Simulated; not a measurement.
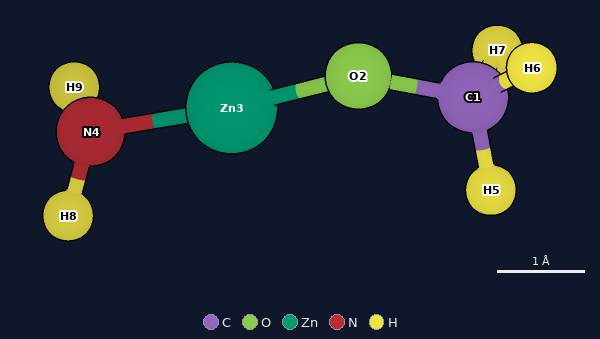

The structure as given in the input (ball-and-stick view, seen at a tilt; atoms are numbered from 1 in the order of the input). Sticks mark near contacts.

## CH$_{5}$NOZn: single-point calculation

- system: CH$_{5}$NOZn, SMILES C[O][Zn][NH2]
- method: RKS PBE0-D4/def2-TZVPP

The geometry comes from this level: PBE0-D4/def2-TZVP.

## Input
```yaml
crystal:
  periodic: [false, false, false]
  atoms:
    - {symbol: C, position_ang: [0.284240, 1.917008, 0.137099]}
    - {symbol: O, position_ang: [0.548212, 0.710748, 0.792967]}
    - {symbol: Zn, position_ang: [0.056255, -0.900115, 0.254107]}
    - {symbol: N, position_ang: [-0.326358, -2.637085, -0.079509]}
    - {symbol: H, position_ang: [0.726041, 1.962764, -0.868483]}
    - {symbol: H, position_ang: [0.718460, 2.737570, 0.720006]}
    - {symbol: H, position_ang: [-0.790919, 2.122685, 0.036377]}
    - {symbol: H, position_ang: [0.091110, -3.031151, -0.911583]}
    - {symbol: H, position_ang: [-1.307041, -2.882424, -0.080991]}
basis:
  gaussian: {orbitals: def2-TZVPP}
hamiltonian: {xc: pbe0, dispersion: d4}
output: {orbitals: {seedname: orbitals}}
```

Machine: 4 threads of AMD EPYC, 15 GiB of memory available, shared host.

Command:
```bash
dft run in.yaml --threads 4 --pin off --events-out ev --progress --plain --max-ram 10444MiB
```

## Output
```
Functional definition: PBE0
  name "PBE0"
  cite "Adamo & Barone, J. Chem. Phys. 110, 6158 (1999) doi:10.1063/1.478522"
  cite "Perdew, Burke & Ernzerhof, Phys. Rev. Lett. 77, 3865 (1996) doi:10.1103/PhysRevLett.77.3865"
  parent pbe
  parameter a = 0.25
  parameter kappa = 0.804
  parameter beta = 0.06672455060314922
  exchange = (1 - a)*pbe_x(kappa = kappa, mu = beta*pi^2/3) + a*exact_x
  correlation = pbe_c(beta = beta)
1365 factors; their error is unknown
mean field evaluation 1: about -53051.5077 eV, gradient 8.9e1 eV
mean field evaluation 2: about -53012.6521 eV, gradient 1.7e2 eV
mean field evaluation 4: about -53065.2160 eV, gradient 1.3e1 eV
mean field evaluation 8: about -53065.4897 eV, gradient 2.4e-1 eV
mean field evaluation 16: about -53065.5742 eV, gradient 1.7e-4 eV
mean field -53065.57416431 eV, -1950.1238814002 hartree, gradient 3.4e-5 eV, S^2 0.000000; 0 other end points of the search recorded, 0 dependent functions left out
reference -53065.57420114 eV, -1950.1238827537 hartree; 28, 28 occupied and 199, 199 virtual orbitals, 1365 factors
Total energy: -53065.67762701 eV, -1950.1276835844 hartree
```

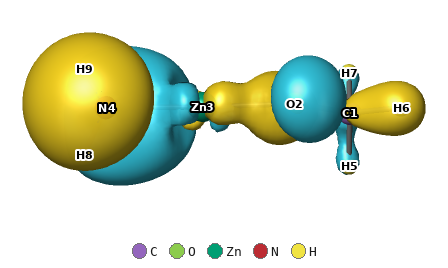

One frontier orbital at ±0.08 Å⁻³ᐟ² (yellow and cyan are the two phases), seen at a tilt. The HOMO, at −7.07 eV.

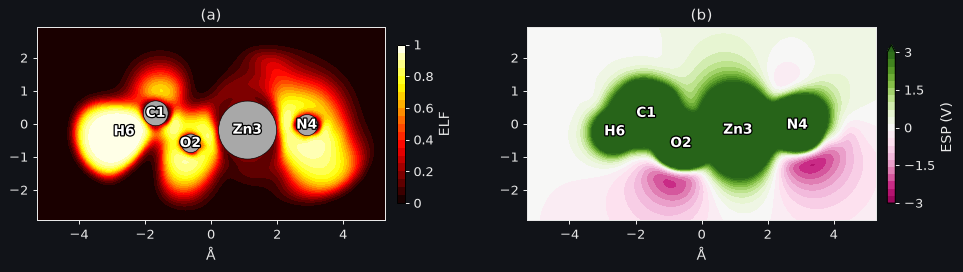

(a) ELF; (b) molecular electrostatic potential on the plane of atoms O2, Zn3 and N4. Grey discs, where drawn, cover atomic cores. Atoms in the plane: C, O, Zn, N and H. Zn–O (1.77 Å): the ELF peaks at about 0.85 in the valence shell of O, 0.6 Å from its nucleus, and is about 0.20 at the midpoint. Zn–N (1.81 Å): the ELF peaks at about 0.90 in the valence shell of N, 0.6 Å from its nucleus, and is about 0.30 at the midpoint. C–H (1.10 Å): the ELF climbs to about 1 towards the hydrogen, as it does in any bond to H (a covalent bond by its length).

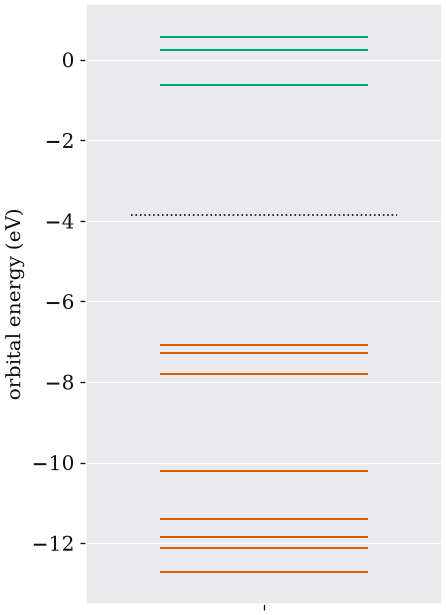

Orbital energies near the frontier; the dotted line parts filled from empty levels, and levels within 0.02 eV of each other stand side by side. Highest filled −7.07 eV, lowest empty −0.64 eV, 6.43 eV apart.

## Results in brief

| quantity | value |
| --- | --- |
| outcome | converged |
| total energy | −53065.6776 eV |
| mean-field energy | −53065.5742 eV |
| dispersion energy | −0.1034 eV |
| SCF solution under orbital rotations | stable |
| HOMO | −7.07 eV |
| LUMO | −0.64 eV |
| wall time | 0.9 s (CPU time 3.1 s) |
| peak memory | 0.55 GiB |
